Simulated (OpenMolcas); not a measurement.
**Multiconfigurational calculation, with input and output: V⁴⁺**

V⁴⁺, among 5 point charges of −2 e at 1.96 Å, trigonal bipyramid (D3h), axial distortion 0.95, whose field is part of the energies. Computed at this level: state-averaged SS-CASPT2, IPEA shift 0.25, imaginary shift 0.1 hartree, closed shells 3s 3p correlated, active space 1 electron in the shell 3d, basis ANO-RCC-VDZP, DKH2 scalar Hamiltonian, spin-orbit coupling by RASSI with atomic mean-field integrals (OpenMolcas).

### The input
```
&GATEWAY
Coord
1

V 0.0 0.0 0.0
Basis=ANO-RCC-VDZP
Group=NoSym
NoMove
AngMom=0.0 0.0 0.0
AMFI
XField
5 Angstrom 0
1.960000 0.000000 0.000000 -2.000000
-0.980000 1.697410 0.000000 -2.000000
-0.980000 -1.697410 0.000000 -2.000000
0.000000 0.000000 1.862000 -2.000000
0.000000 0.000000 -1.862000 -2.000000
&SEWARD
&RASSCF
FileOrb=start.orb
Symmetry=1
Spin=2
nActEl=1 0 0
Inactive=9
Ras2=5
CIRoot=5 5 1
SDav=5
CIMx=300
Iter=120 100
PrWF=0.3
OrbListing=Nothing
MaxOrb=0
>>> COPY $Project.JobIph JOB001
&RASSI
NrOfJobIphs=1 5
1 2 3 4 5
IphNames
JOB001
EJob
SpinOrbit
DIPRint=1.0
SOCoupling=1000.0
Subsets=2
Property=9
'ANGMOM' 1 'ANGMOM' 2 'ANGMOM' 3 'MLTPL  1' 1 'MLTPL  1' 2 'MLTPL  1' 3
'AMFI' 1 'AMFI' 2 'AMFI' 3
SOProperty=3
'ANGMOM' 1 'ANGMOM' 2 'ANGMOM' 3
>>> COPY JOB001 $Project.JobIph
&CASPT2
Multistate=5 1 2 3 4 5
NoMult
Frozen=5
IPEA=0.25
Imaginary=0.1
MaxIter=60
WThr=0.0 0.3 0.05
PrWF=0.5
NoMix
```

The file start.orb holds starting orbitals from an earlier step. A driver script formed the levels outside the program, from RASSI's spin-orbit matrix and the CASPT2 energies (for multi-state variants, the effective Hamiltonian), averaged over the components of each term or state. The log and the time are those of the CASPT2 step.

Hardware: 1 CPU thread, shared host.

Launched with:
```bash
OMP_NUM_THREADS=1 MOLCAS_MEM=1689 MOLCAS_PROJECT=a pymolcas a.inp > a.log  # once for each step of the input, in one work folder
```

### Output (extracts)
```
--- CASPT2 ---
Orbital specifications:
      -----------------------

      Symmetry species                           1
                                                 a
      Frozen orbitals                            5
      Inactive orbitals                          4
      Active orbitals                            5
      Secondary orbitals                        20
      Deleted orbitals                           0
      Number of basis functions                 34
Type of calculation                        SS-CASPT2
      Fock operator                              state-specific
      IPEA shift                                 0.25
      Real shift                                 0.00
      Imaginary shift                            0.10
      The input orbitals will be transformed to quasi-canonical
Reference energy:        -955.7266339784
      E2 (Non-variational):      -0.1937428470
      Shift correction:          -0.0000670718
      E2 (Variational):          -0.1938099187
      Total energy:            -955.9204438971
      Residual norm:              0.0000003298
      Reference weight:           0.96616
      Contributions to the CASPT2 correlation energy
      Active & Virtual Only:         -0.0000000000
      One Inactive Excited:          -0.0366639526
      Two Inactive Excited:          -0.1570788944
Reference energy:        -955.7266339752
      E2 (Non-variational):      -0.1942115763
      Shift correction:          -0.0000676347
      E2 (Variational):          -0.1942792111
      Total energy:            -955.9209131863
      Residual norm:              0.0000003378
      Reference weight:           0.96599
      Contributions to the CASPT2 correlation energy
      Active & Virtual Only:         -0.0000000000
      One Inactive Excited:          -0.0371197015
      Two Inactive Excited:          -0.1570918748
::    CASPT2 Root  1     Total energy:   -955.92044390
::    CASPT2 Root  2     Total energy:   -955.92091319
::    CASPT2 Root  3     Total energy:   -955.91217258
::    CASPT2 Root  4     Total energy:   -955.91217268
::    CASPT2 Root  5     Total energy:   -955.88600648
```

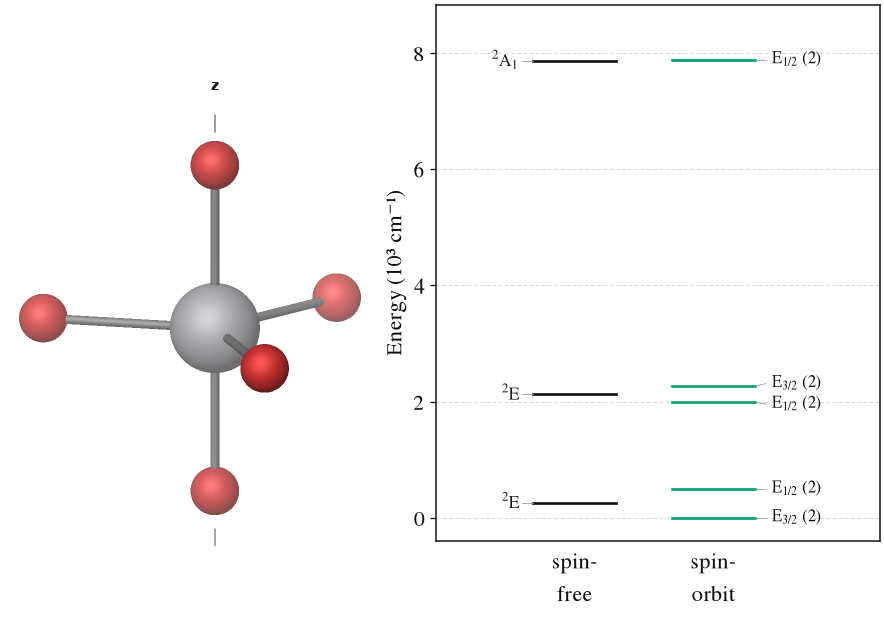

Fig. 1: V⁴⁺ (3d) among 5 point charges of −2 e at 1.96 Å, arranged as: trigonal bipyramid (D3h), axial distortion 0.95, with its levels. Labels give the representation in O, Td, D4 or D3 as the site allows (double group for half-integer spin) where it could be assigned and, in brackets, the degeneracy; spin-free states, where drawn, share the zero of the spin-orbit levels. The ground level is E₃/₂, a Kramers doublet, 100 % from states of spin multiplicity 2. Its principal g values are 0.00, 0.00 and 2.01, easy-axis. The next level lies at 495 cm⁻¹ (E₁/₂). The lowest spin-free state is ²E, from the free-ion D term; of the same spin there follow at 1,870 cm⁻¹ (²E) and 7,610 cm⁻¹ (²A₁) above it.

### Summary

| quantity | value |
| --- | --- |
| outcome | converged |
| energy of the lowest spin-free term | −955.92068 hartree |
| energy of the lowest spin-orbit level | −955.92186 hartree |
| CASPT2 correlation energy | −0.1940 hartree |
| largest spread among components of a term | 103.0 cm⁻¹ |
| lowest reference weight | 0.966 |

### Remarks

The components of ²E, which symmetry makes degenerate, are split by 103 cm⁻¹ in CASPT2. This is an artefact; the levels of such states rest on averages and are uncertain by about as much. Limits: point charges lack covalency, field too small at true ligand charges.

Cost: the OpenMolcas run behind this took 0.47 s (wall time) on one thread (processor not recorded).
